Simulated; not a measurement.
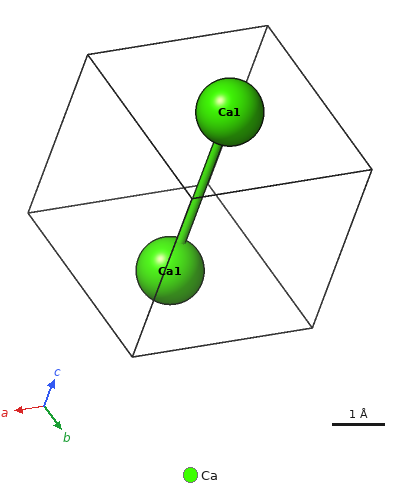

*The structure (ball-and-stick view of the cell of the calculation, seen at an oblique angle; atoms are numbered from 1 in the order of the input).*

**Ca: elastic-constant calculation (part 1 of 2)**

- system: Ca (I4/mmm, 1 atom in the cell)
- method: DFT, LDA, PAW with the program's default frozen-core files, scalar-relativistic; elastic constants from stresses of strained cells, no spin polarisation

The structure derives from a Materials Project entry. It belongs to a series of runs on one base structure; here: PAW files in place of LAPW. Figures and captions count atoms from 1; the log counts them from 0 in places.

The input
```yaml
crystal:
  lattice:
    - [-2.11698445767, 2.11698445767, 2.10899692979]
    - [2.11698445767, -2.11698445767, 2.10899692979]
    - [2.11698445767, 2.11698445767, -2.10899692979]
  atoms:
    - { symbol: Ca, position: [0.5, 0.5, 0.0] }
kpoints:
  mp_grid: { grid: [16, 16, 16] }
scf:
  occupations: { method: fermi_dirac, width: 0.1 }
hamiltonian:
  xc: lda
  pseudopotentials: { kind: paw }
elastic:
  mode: relaxed_ion
  stencil: two_point
  amplitude: 0.005
```

Hardware: 1 thread of Intel Xeon (Sapphire Rapids), 64 GiB of memory available, shared host.

Command:
```bash
dft run input.yaml --threads 1 --pin off --max-ram 2560MiB --backend cpu --events-out ev --progress --plain --runs-dir out
```

Output
```
Engine: dft, x86_64-unknown-linux-gnu
Pseudopotentials: kind: paw
Pseudopotential: Ca, paw, valence charge 10, recommended cutoff 420 eV (normal), Ca.paw
Functional definition: SPW92
  exchange = slater_x
  correlation = pw_c
Crystal: 1 atoms, lattice volume = 37.807 Å³
Basis set: ecut = 420 eV, 703 PW (Γ)
Bands: 9, of which v1, the nominal top of the filled ones, is band 5 counted from 1 (4 counted from 0)
Symmetry: 16 space group operations
Space group: I4/mmm (ITA 139), of the structure as read, at distance tolerance 3.4e-5 Å
k-points: 349 of 4096
Non-local potential: Ca, projectors of the file, l = 0: 3, l = 1: 2, l = 2: 2
PAW form: soft (Blöchl's): semilocal exchange-correlation on the pseudo side does not see the compensation charge
PAW frozen core: Ca, regenerated for the run's functional, and the local potential with it (the file was generated under x = pbe(κ = 0.804, μ = 0.2195149727645171), c = pbe(β = 0.06672455060314922))
PAW one-centre angular grid: Ca, 110 points (default); XC on 64 Gauss nodes
Initial density: superposition of atomic densities (neutral atoms: chi_scale 0, normalization atom), corrected by the library's trained network
Initial wavefunctions: pseudopotential atomic-orbital guess
Functional: x = slater, c = lda
SCF iter   1: F=—  HF=-1772.615380 eV  |F-HF|=—  |Δ(HF+E_count)|=         —  Δρ=3.89e-3  dr2=2.55e-3  ethr=1.77e-3  ⟨swp⟩=6.1  Hψ=26251  notcnv=0
preconditioner: auto → Kerker (q_TF=auto, 2.186 Å⁻¹)  [metal: Δε(μ)=0.007 eV  Ē_g=3.714 eV  σ=0.100 eV  W_gap=0.02  n_scr=12 (ndim 8)  ℏωp=8.5 eV  f_vac=0.000  D(μ)=1.32/eV (n_scr^D=12)]
SCF iter   2: F=—  HF=-1772.615278 eV  |F-HF|=—  |Δ(HF+E_count)|=   1.02e-4  Δρ=2.16e-3  dr2=8.20e-4  ethr=2.55e-5  ⟨swp⟩=1.6  Hψ=6685  notcnv=0
SCF iter   3: F=—  HF=-1772.615432 eV  |F-HF|=—  |Δ(HF+E_count)|=   1.53e-4  Δρ=3.19e-4  dr2=4.49e-5  ethr=8.20e-6  ⟨swp⟩=1.8  Hψ=3678  notcnv=0
SCF iter   4: F=—  HF=-1772.615441 eV  |F-HF|=—  |Δ(HF+E_count)|=   8.92e-6  Δρ=7.18e-5  dr2=2.88e-6  ethr=4.49e-7  ⟨swp⟩=1.0  Hψ=3153  notcnv=0
SCF iter   5: F=—  HF=-1772.615440 eV  |F-HF|=—  |Δ(HF+E_count)|=   9.28e-7  Δρ=8.39e-6  dr2=1.19e-8  ethr=2.88e-8  ⟨swp⟩=2.6  Hψ=4917  notcnv=0
SCF iter   6: F=—  HF=-1772.615440 eV  |F-HF|=—  |Δ(HF+E_count)|=   4.25e-7  Δρ=1.13e-6  dr2=3.90e-10  ethr=1.19e-10  ⟨swp⟩=2.5  Hψ=5099  notcnv=0
SCF iter   7: F=—  HF=-1772.615440 eV  |F-HF|=—  |Δ(HF+E_count)|=  2.81e-10  Δρ=2.07e-7  dr2=1.37e-11  ethr=3.90e-12  ⟨swp⟩=2.0  Hψ=3534  notcnv=0
SCF iter   8: F=—  HF=-1772.615440 eV  |F-HF|=—  |Δ(HF+E_count)|=  8.19e-12  Δρ=3.53e-8  dr2=4.80e-13  ethr=1.37e-13 (applied; sched 1.00e-12)  ⟨swp⟩=2.2  Hψ=4034  notcnv=0
SCF iter   9: F=-1772.615440 eV  HF=-1772.615440 eV  |F-HF|=2.27e-13  |Δ(HF+E_count)|=    0.00e0  Δρ=4.05e-9  dr2=3.92e-15  ethr=1.00e-12  ⟨swp⟩=4.0  Hψ=9602  notcnv=0
SCF 1 converged in 9 iterations: F = -1772.615440 eV  dr2 = 3.92e-15
  greatest PAW one-centre occupation: 0.996 electrons in one spin orbital (limit 2), on the Ca atom at site 0 (counted from 0), in its partial waves of l = 0
Crystal: 1 atoms, lattice volume = 37.618 Å³
Basis set: ecut = 420 eV, 691 PW (Γ)
Symmetry: 8 space group operations
k-points: 621 of 4096
Initial density: handed on by an earlier stage of this run
Initial wavefunctions: those handed on with the density
iter 1 solved again at ethr=3.33e-7 eV; its pass at ethr=3.10e-3 eV (dr2=3.33e-5 eV) is discarded
SCF iter   1: F=—  HF=-1772.615405 eV  |F-HF|=—  |Δ(HF+E_count)|=         —  Δρ=1.17e-4  dr2=6.80e-6  ethr=3.33e-7  ⟨swp⟩=3.4  Hψ=49239  notcnv=0
preconditioner: auto → Kerker (q_TF=auto, 2.188 Å⁻¹)  [metal: Δε(μ)=0.002 eV  Ē_g=3.700 eV  σ=0.100 eV  W_gap=0.00  n_scr=12 (ndim 8)  ℏωp=8.6 eV  f_vac=0.000  D(μ)=1.31/eV (n_scr^D=12)]
SCF iter   2: F=—  HF=-1772.615404 eV  |F-HF|=—  |Δ(HF+E_count)|=   5.68e-7  Δρ=7.83e-5  dr2=3.35e-6  ethr=6.80e-8  ⟨swp⟩=1.0  Hψ=5589  notcnv=0
SCF iter   3: F=—  HF=-1772.615404 eV  |F-HF|=—  |Δ(HF+E_count)|=   1.53e-7  Δρ=1.08e-5  dr2=5.86e-8  ethr=3.35e-8  ⟨swp⟩=1.1  Hψ=5655  notcnv=0
SCF iter   4: F=—  HF=-1772.615405 eV  |F-HF|=—  |Δ(HF+E_count)|=   6.46e-9  Δρ=1.72e-6  dr2=8.86e-10  ethr=5.86e-10  ⟨swp⟩=1.2  Hψ=5939  notcnv=0
SCF iter   5: F=—  HF=-1772.615405 eV  |F-HF|=—  |Δ(HF+E_count)|=  3.37e-10  Δρ=3.72e-7  dr2=6.00e-11  ethr=8.86e-12  ⟨swp⟩=2.0  Hψ=7830  notcnv=0
SCF iter   6: F=—  HF=-1772.615405 eV  |F-HF|=—  |Δ(HF+E_count)|=  1.00e-11  Δρ=1.09e-7  dr2=2.31e-12  ethr=6.00e-13 (applied; sched 1.00e-12)  ⟨swp⟩=2.3  Hψ=9110  notcnv=0
SCF iter   7: F=-1772.615405 eV  HF=-1772.615405 eV  |F-HF|=0.00e0  |Δ(HF+E_count)|=  4.55e-13  Δρ=1.80e-8  dr2=6.82e-14  ethr=1.00e-12  ⟨swp⟩=2.8  Hψ=20480  notcnv=0
SCF 2 converged in 7 iterations: F = -1772.615405 eV  dr2 = 6.82e-14
Crystal: 1 atoms, lattice volume = 37.996 Å³
Basis set: ecut = 420 eV, 747 PW (Γ)
iter 1 solved again at ethr=2.93e-11 eV; its pass at ethr=3.10e-3 eV (dr2=2.93e-9 eV) is discarded
SCF iter   1: F=—  HF=-1772.615361 eV  |F-HF|=—  |Δ(HF+E_count)|=         —  Δρ=4.74e-6  dr2=2.88e-9  ethr=2.93e-11  ⟨swp⟩=3.1  Hψ=47650  notcnv=0
preconditioner: auto → Kerker (q_TF=auto, 2.184 Å⁻¹)  [metal: Δε(μ)=0.010 eV  Ē_g=3.690 eV  σ=0.100 eV  W_gap=0.03  n_scr=12 (ndim 8)  ℏωp=8.5 eV  f_vac=0.000  D(μ)=1.33/eV (n_scr^D=12)]
SCF iter   2: F=—  HF=-1772.615361 eV  |F-HF|=—  |Δ(HF+E_count)|=   6.21e-9  Δρ=2.63e-6  dr2=1.32e-9  ethr=2.88e-11  ⟨swp⟩=1.0  Hψ=5589  notcnv=0
SCF iter   3: F=—  HF=-1772.615361 eV  |F-HF|=—  |Δ(HF+E_count)|=   2.15e-9  Δρ=4.95e-7  dr2=3.24e-11  ethr=1.32e-11  ⟨swp⟩=1.1  Hψ=5632  notcnv=0
SCF iter   4: F=—  HF=-1772.615361 eV  |F-HF|=—  |Δ(HF+E_count)|=  9.05e-11  Δρ=9.37e-8  dr2=1.94e-12  ethr=3.24e-13 (applied; sched 1.00e-12)  ⟨swp⟩=1.0  Hψ=5591  notcnv=0
SCF iter   5: F=-1772.615361 eV  HF=-1772.615361 eV  |F-HF|=4.55e-13  |Δ(HF+E_count)|=  2.27e-12  Δρ=1.56e-8  dr2=8.17e-14  ethr=1.00e-12  ⟨swp⟩=3.2  Hψ=19731  notcnv=0
SCF 3 converged in 5 iterations: F = -1772.615361 eV  dr2 = 8.17e-14
iter 1 solved again at ethr=3.33e-7 eV; its pass at ethr=3.10e-3 eV (dr2=3.33e-5 eV) is discarded
SCF iter   1: F=—  HF=-1772.615396 eV  |F-HF|=—  |Δ(HF+E_count)|=         —  Δρ=1.17e-4  dr2=6.81e-6  ethr=3.33e-7  ⟨swp⟩=3.4  Hψ=27744  notcnv=0
preconditioner: auto → Kerker (q_TF=auto, 2.188 Å⁻¹)  [metal: Δε(μ)=0.004 eV  Ē_g=3.703 eV  σ=0.100 eV  W_gap=0.01  n_scr=12 (ndim 8)  ℏωp=8.6 eV  f_vac=0.000  D(μ)=1.31/eV (n_scr^D=12)]
SCF iter   2: F=—  HF=-1772.615395 eV  |F-HF|=—  |Δ(HF+E_count)|=   4.68e-7  Δρ=7.83e-5  dr2=3.36e-6  ethr=6.81e-8  ⟨swp⟩=1.0  Hψ=3141  notcnv=0
SCF iter   3: F=—  HF=-1772.615395 eV  |F-HF|=—  |Δ(HF+E_count)|=   3.41e-7  Δρ=1.08e-5  dr2=6.04e-8  ethr=3.36e-8  ⟨swp⟩=1.1  Hψ=3180  notcnv=0
SCF iter   4: F=—  HF=-1772.615395 eV  |F-HF|=—  |Δ(HF+E_count)|=   4.66e-7  Δρ=1.69e-6  dr2=8.51e-10  ethr=6.04e-10  ⟨swp⟩=1.2  Hψ=3320  notcnv=0
SCF iter   5: F=—  HF=-1772.615395 eV  |F-HF|=—  |Δ(HF+E_count)|=  3.27e-10  Δρ=3.73e-7  dr2=6.03e-11  ethr=8.51e-12  ⟨swp⟩=2.1  Hψ=4461  notcnv=0
SCF iter   6: F=—  HF=-1772.615395 eV  |F-HF|=—  |Δ(HF+E_count)|=  7.73e-12  Δρ=1.11e-7  dr2=2.41e-12  ethr=6.03e-13 (applied; sched 1.00e-12)  ⟨swp⟩=2.3  Hψ=5141  notcnv=0
SCF iter   7: F=-1772.615395 eV  HF=-1772.615395 eV  |F-HF|=6.82e-13  |Δ(HF+E_count)|=  2.27e-13  Δρ=1.87e-8  dr2=7.39e-14  ethr=1.00e-12  ⟨swp⟩=2.5  Hψ=11494  notcnv=0
SCF 4 converged in 7 iterations: F = -1772.615395 eV  dr2 = 7.39e-14
Basis set: ecut = 420 eV, 767 PW (Γ)
iter 1 solved again at ethr=2.79e-11 eV; its pass at ethr=3.10e-3 eV (dr2=2.79e-9 eV) is discarded
SCF iter   1: F=—  HF=-1772.615367 eV  |F-HF|=—  |Δ(HF+E_count)|=         —  Δρ=5.54e-6  dr2=2.75e-9  ethr=2.79e-11  ⟨swp⟩=3.1  Hψ=26816  notcnv=0
preconditioner: auto → Kerker (q_TF=auto, 2.184 Å⁻¹)  [metal: Δε(μ)=0.003 eV  Ē_g=3.688 eV  σ=0.100 eV  W_gap=0.01  n_scr=12 (ndim 8)  ℏωp=8.5 eV  f_vac=0.000  D(μ)=1.33/eV (n_scr^D=12)]
SCF iter   2: F=—  HF=-1772.615367 eV  |F-HF|=—  |Δ(HF+E_count)|=   9.83e-9  Δρ=3.00e-6  dr2=1.24e-9  ethr=2.75e-11  ⟨swp⟩=1.0  Hψ=3141  notcnv=0
SCF iter   3: F=—  HF=-1772.615367 eV  |F-HF|=—  |Δ(HF+E_count)|=   3.37e-9  Δρ=5.39e-7  dr2=3.50e-11  ethr=1.24e-11  ⟨swp⟩=1.1  Hψ=3174  notcnv=0
SCF iter   4: F=—  HF=-1772.615367 eV  |F-HF|=—  |Δ(HF+E_count)|=  1.18e-10  Δρ=9.49e-8  dr2=1.96e-12  ethr=3.50e-13 (applied; sched 1.00e-12)  ⟨swp⟩=1.0  Hψ=3141  notcnv=0
SCF iter   5: F=-1772.615367 eV  HF=-1772.615367 eV  |F-HF|=0.00e0  |Δ(HF+E_count)|=  2.27e-12  Δρ=1.60e-8  dr2=8.93e-14  ethr=1.00e-12  ⟨swp⟩=3.2  Hψ=11109  notcnv=0
SCF 5 converged in 5 iterations: F = -1772.615367 eV  dr2 = 8.93e-14
Basis set: ecut = 420 eV, 727 PW (Γ)
Symmetry: 4 space group operations
k-points: 1098 of 4096
iter 1 solved again at ethr=1.55e-7 eV; its pass at ethr=3.10e-3 eV (dr2=1.55e-5 eV) is discarded
```

Timing: the LDA elastic-constant run behind this took 65 s (wall time) on one thread of Intel Xeon Platinum 8488C (Sapphire Rapids). The machine was shared, so the time is rough. The program was a development build.
